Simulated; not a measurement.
# InSb: single-point calculation

- system: InSb (4 atoms in the cell)
- method: DFT PBEsol, scalar-relativistic, plane waves, PAW, PAW set soft_1, no spin polarisation

The structure derives from a Materials Project entry.

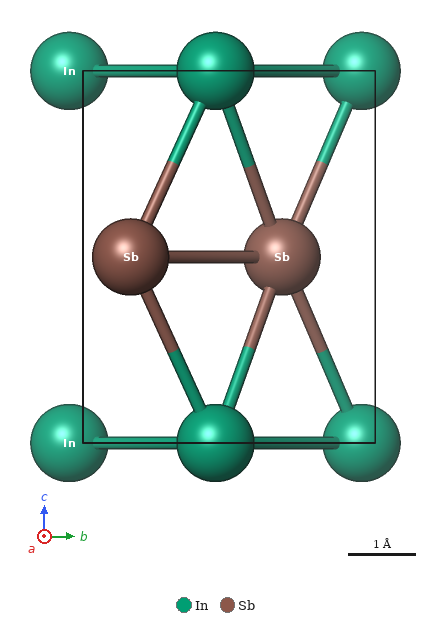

Figure 1. The structure as given in the input (ball-and-stick view of the cell of the calculation, along the a axis). An atom can appear more than once, as a periodic image.

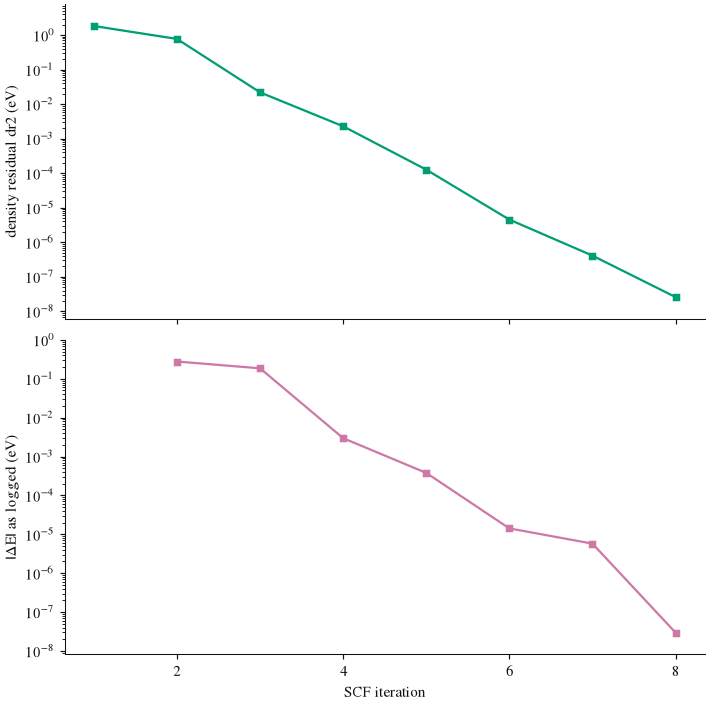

Figure 2. Convergence of the self-consistent field: density residual dr2 and size of the energy change against the SCF iteration. The residual falls at every step.

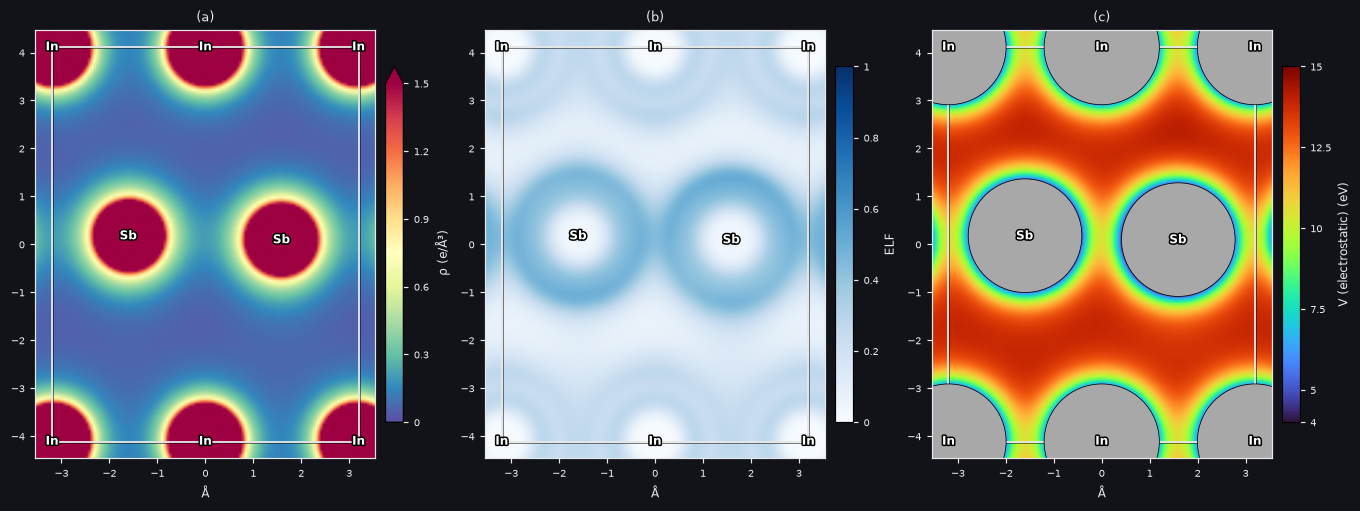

Figure 3. (a) valence pseudo-density; (b) electron localisation function; (c) electrostatic potential (local pseudopotential plus Hartree) felt by an electron on the (101) plane of the conventional cell. Grey discs, where drawn, cover atomic cores. The section cuts through In and Sb sites. In–In (3.20 Å): the density is about 0.15 e/Å³ at the midpoint; the ELF is about 0.25 at the midpoint; no shared electron pair. Sb–Sb (3.20 Å): the density is about 0.21 e/Å³ at the midpoint; the ELF is about 0.45 at the midpoint (metallic bonding. Away from the nuclei the density in this plane falls to 0.05 e/Å³ at its lowest. Outside the cores the potential energy rises away from the atoms and is highest about 2.2 Å from the nearest atoms; outside the discs it spans about 9 eV, and its zero is arbitrary. In a PAW calculation such maps are meaningful between the atoms, not at the nuclei.

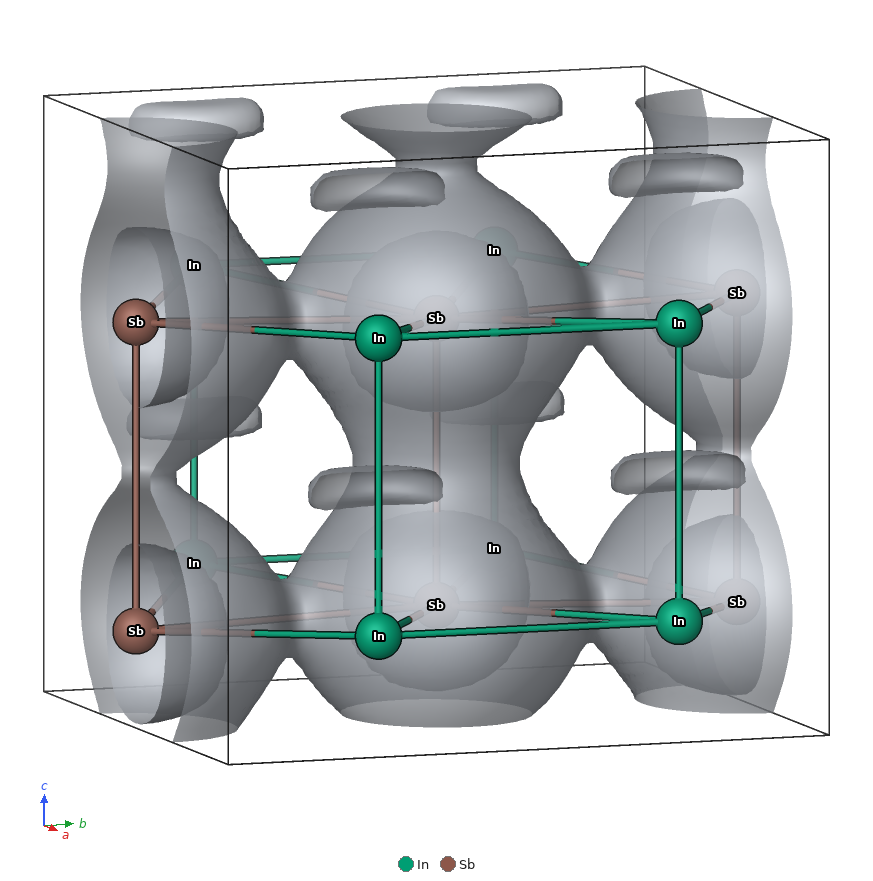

Figure 4. Isosurface of the ELF at 0.4 (grey), seen slightly off an axis. Only the valence region is drawn (cores and ρ < 0.01 e/Å³ removed). Sticks mark near contacts. The outline is the cell set on symmetry axes. Profiles from the grid: Sb–Sb (2.91 Å): the ELF peaks at about 0.60 between the atoms. In–In (3.02 Å): the ELF is about 0.45 at the midpoint, as expected for metallic bonding.

The input that produced these results follows, with the program's output.

The input:
```yaml
crystal:
  lattice:
    - [-3.0173528359, 0.0, -3.1953196961]
    - [-3.0173528359, 0.0, 3.1953196961]
    - [0.0, 5.5874241783, 0.0]
  atoms:
    - { symbol: In, position: [0.07876938, 0.9535737942, 0.0] }
    - { symbol: In, position: [0.5787724395, 0.4535768537, 0.0] }
    - { symbol: Sb, position: [0.3064308383, 0.6816264241, 0.5] }
    - { symbol: Sb, position: [0.7878715238, 0.1630671096, 0.5] }
basis:
  ecutwfc: 420
kpoints:
  mp_grid: { grid: [10, 10, 8] }
hamiltonian:
  xc: pbesol
  pseudopotentials: { kind: paw, paw: { folder: soft_1 } }
scf:
  occupations: { method: gaussian, width: 0.15 }
output:
  forces: true
  stress: true
  eigenvalues: true
  write_density: true
  write_potential: true
  elf: true
  volumetric_format: npy
```

Run as:
```bash
dft run input.yaml --threads 4 --pin off --max-ram 8192MiB --backend cpu --events-out ev --progress --plain --runs-dir out
```

Log:
```
Warning: [file] the record states the generating functional pbe (its physics header spells it `PBE`), which answers neither for hamiltonian.xc's functional nor for the pbesol family's — results may be inconsistent (PPs are generated against a specific XC)
Warning: [file] the record states the generating functional pbe (its physics header spells it `PBE`), which answers neither for hamiltonian.xc's functional nor for the pbesol family's — results may be inconsistent (PPs are generated against a specific XC)
Engine: dft, aarch64-unknown-linux-gnu
Pseudopotentials: kind: paw
Pseudopotential: In, paw, valence charge 13, recommended cutoff 420 eV (normal), [file]
Pseudopotential: Sb, paw, valence charge 15, recommended cutoff 420 eV (normal), [file]
Functional definition: PBEsol
  exchange = pbesol_x
  correlation = pbesol_c
Crystal: 4 atoms, lattice volume = 107.741 Å³
Basis set: ecut = 420 eV, 2095 PW (Γ), exchange–correlation on 60×60×80 points (8 copies of the dense FFT grid, shifted against one another)
Bands: 34, of which v1, the nominal top of the filled ones, is band 28 counted from 1 (27 counted from 0)
Symmetry: 2 space group operations
Space group: Pm (ITA 6), of the structure as read, at distance tolerance 4.8e-5 Å
k-points: 260 of 800 (time reversal used)
Non-local potential: In, projectors of the file, l = 0: 2, l = 1: 2, l = 2: 2, l = 3: 1
Non-local potential: Sb, projectors of the file, l = 0: 2, l = 1: 2, l = 2: 2, l = 3: 1
PAW form: soft (Blöchl's): semilocal exchange-correlation on the pseudo side does not see the compensation charge
PAW frozen core: In, regenerated for the run's functional, and the local potential with it (the file was generated under x = pbe(κ = 0.804, μ = 0.2195149727645171), c = pbe(β = 0.06672455060314922))
PAW frozen core: Sb, regenerated for the run's functional, and the local potential with it (the file was generated under x = pbe(κ = 0.804, μ = 0.2195149727645171), c = pbe(β = 0.06672455060314922))
PAW one-centre angular grid: In, 590 points (default); XC on 64 Gauss nodes
PAW one-centre angular grid: Sb, 590 points (default); XC on 64 Gauss nodes
Initial density: superposition of atomic densities (chi_scale 0.1, normalization cell, long waves kept (reshape's long-wave potential 0.02 eV rms))
Initial wavefunctions: pseudopotential atomic-orbital guess
Functional: x = pbesol(κ = 0.804, μ = 0.12345679012345678), c = pbesol(β = 0.046)
SCF iter   1: F=—  HF=-23867.575190 eV  |F-HF|=—  |Δ(HF+E_count)|=         —  Δρ=2.16e-2  dr2=1.84e0  ethr=3.10e-3  ⟨swp⟩=6.8  Hψ=37007  notcnv=0
preconditioner: auto → Kerker (q_TF=auto, 2.446 Å⁻¹)  [metal: Δε(μ)=0.017 eV  Ē_g=13.241 eV  σ=0.150 eV  W_gap=0.06  n_scr=28 (ndim 8)  ℏωp=21.5 eV  f_vac=0.000  D(μ)=1.90/eV (n_scr^D=6)]
SCF iter   2: F=—  HF=-23867.297149 eV  |F-HF|=—  |Δ(HF+E_count)|=   2.78e-1  Δρ=1.34e-2  dr2=7.77e-1  ethr=3.10e-3  ⟨swp⟩=2.0  Hψ=11966  notcnv=0  defer=276
SCF iter   3: F=—  HF=-23867.110985 eV  |F-HF|=—  |Δ(HF+E_count)|=   1.86e-1  Δρ=2.21e-3  dr2=2.20e-2  ethr=1.39e-3  ⟨swp⟩=2.5  Hψ=11708  notcnv=0  defer=299
SCF iter   4: F=—  HF=-23867.108018 eV  |F-HF|=—  |Δ(HF+E_count)|=   2.97e-3  Δρ=1.10e-3  dr2=2.29e-3  ethr=3.93e-5  ⟨swp⟩=2.1  Hψ=12118  notcnv=0  defer=260
SCF iter   5: F=—  HF=-23867.107638 eV  |F-HF|=—  |Δ(HF+E_count)|=   3.80e-4  Δρ=2.50e-4  dr2=1.27e-4  ethr=4.08e-6  ⟨swp⟩=2.0  Hψ=11748  notcnv=0  defer=260
SCF iter   6: F=—  HF=-23867.107624 eV  |F-HF|=—  |Δ(HF+E_count)|=   1.42e-5  Δρ=5.73e-5  dr2=4.54e-6  ethr=2.26e-7  ⟨swp⟩=2.1  Hψ=14172  notcnv=0  defer=260
SCF iter   7: F=—  HF=-23867.107618 eV  |F-HF|=—  |Δ(HF+E_count)|=   5.76e-6  Δρ=1.76e-5  dr2=4.11e-7  ethr=8.11e-9  ⟨swp⟩=2.0  Hψ=14291  notcnv=0  defer=260
SCF iter   8: F=-23867.107618 eV  HF=-23867.107618 eV  |F-HF|=8.04e-9  |Δ(HF+E_count)|=   2.97e-8  Δρ=4.68e-6  dr2=2.59e-8  ethr=1.79e-10  ⟨swp⟩=14.5  Hψ=71436  notcnv=0
SCF 1 converged in 8 iterations: F = -23867.107618 eV  dr2 = 2.59e-8
  greatest PAW one-centre occupation: 0.996 electrons in one spin orbital (limit 2), on the Sb atom at site 2 (counted from 0), in its partial waves of l = 2
SCF converged after 8 iterations
Free energy (F): -23867.107618 eV
Harris-Foulkes:  -23867.107618 eV  (|F-HF|=8.04e-9)
Internal energy: -23867.086713 eV  (E = F + TS)
E sigma→0 (E₀):  -23867.097165 eV
Entropy (-TS):   -0.020905 eV (-5.226 meV/atom)
Fermi energy:    10.605623 eV
--- Per-component energies (eV) ---
  E_band       = -349.275740
  E_kinetic    = 761.470863
  E_local      = -5043.714819  (includes V_loc(G=0)·N_el)
  E_nonlocal   = 1438.395239
  E_hartree    = 2059.263478
  E_xc         = -482.269228
  E_vxc        = -363.686363  (∫ρ·V_xc dr)
  E_paw        = -17205.839258  (= ΣΔE_a)
  E_vpaw       = -1260.272591  (= ΣTr[D̂ρ^β])
  E_aug_tail   = 0.000552  (compensation charges beyond the density's cutoff)
  E_ewald      = -5395.529058
  E_core_change = 1.135517  (= ΣΔE_core)
  E_smearing   = -0.020905  (= −TS)
  E_closure    = 0.000000  (closes the sum)
  Σ components = -23867.107618   (vs F -23867.107618, Δ=0.00e0)
--- Forces (eV/Å), atoms counted from 1 ---
  atom   1  In     0.02014388     0.00000000     0.00995684
  atom   2  In     0.02012307     0.00000000    -0.00935615
  atom   3  Sb     0.01010116     0.00000000    -0.00031342
  atom   4  Sb    -0.05037338     0.00000000    -0.00028719
  max |Σ_I F_I| component: 5.27e-6 eV/Å
--- Stress (GPa, compression-positive) ---
       -0.072497       0.000000      -0.000355
        0.000000       0.193214       0.000000
       -0.000355       0.000000       0.570205
  P = ⅓ Tr σ = 0.2303 GPa (2.303 kbar)
--- Band table (eV; the first three rows and the last of 260) ---
  k-point 0: bands = ["-18.5423", "-18.4540", "-18.4147", "-18.4007", "-18.3960", "-18.3653", "-18.3458", "-18.3320", "-18.3310", "-18.2650", "-4.1867", "-3.9861", "-3.9806", "-3.8724", "-3.8524", "-3.7083", "-3.6669", "-3.6031", "-3.5351", "-3.3402", "-1.3354", "4.1688", "4.3282", "5.8574", "7.1938", "7.4212", "10.2770", "11.5929", "11.9759", "12.0392", "13.2598", "13.7499", "14.9798", "15.1635"]
  k-point 1: bands = ["-18.5422", "-18.4540", "-18.4146", "-18.4007", "-18.3961", "-18.3653", "-18.3458", "-18.3320", "-18.3310", "-18.2650", "-4.1862", "-3.9823", "-3.9803", "-3.8736", "-3.8526", "-3.7089", "-3.6650", "-3.6033", "-3.5351", "-3.3400", "-1.3008", "3.7544", "4.2079", "6.6172", "7.2376", "7.4342", "10.3252", "10.7125", "11.5063", "12.9768", "13.2854", "14.3266", "14.7933", "15.2014"]
  k-point 2: bands = ["-18.5422", "-18.4540", "-18.4145", "-18.4007", "-18.3962", "-18.3652", "-18.3458", "-18.3320", "-18.3310", "-18.2650", "-4.1849", "-3.9799", "-3.9726", "-3.8763", "-3.8529", "-3.7103", "-3.6604", "-3.6037", "-3.5351", "-3.3397", "-1.2093", "2.9685", "4.3078", "7.3569", "7.4119", "8.0305", "9.8669", "10.4488", "10.7289", "13.2957", "14.0434", "14.1007", "14.9342", "15.2497"]
  k-point 259: bands = ["-18.4975", "-18.4348", "-18.4129", "-18.4050", "-18.4046", "-18.3766", "-18.3586", "-18.3354", "-18.3292", "-18.2877", "-4.0651", "-3.9662", "-3.9488", "-3.8900", "-3.7612", "-3.6847", "-3.6629", "-3.6398", "-3.5887", "-3.5296", "1.3682", "1.8175", "5.2298", "5.6575", "5.7273", "5.9418", "6.4892", "8.1160", "13.3429", "13.8698", "14.9111", "15.0656", "16.0304", "17.2917"]
```

Summary:

```tsv
quantity	value
outcome	converged
space group (tolerance 0.01 Å)	Amm2 (38)
electrons treated	56
free energy	−23867.1076 eV
Fermi energy	10.606 eV
gap on the k-point mesh	none (metallic)
pressure	0.23 GPa
largest force (length of the vector)	0.050 eV/Å
hardware	4 threads of Arm Neoverse V1, 24 GiB of memory available, shared host
wall time	31 s (CPU time 2 min)
peak memory	0.9 GiB
```

Notes:

Warnings of the run: the PAW datasets were made with another functional.
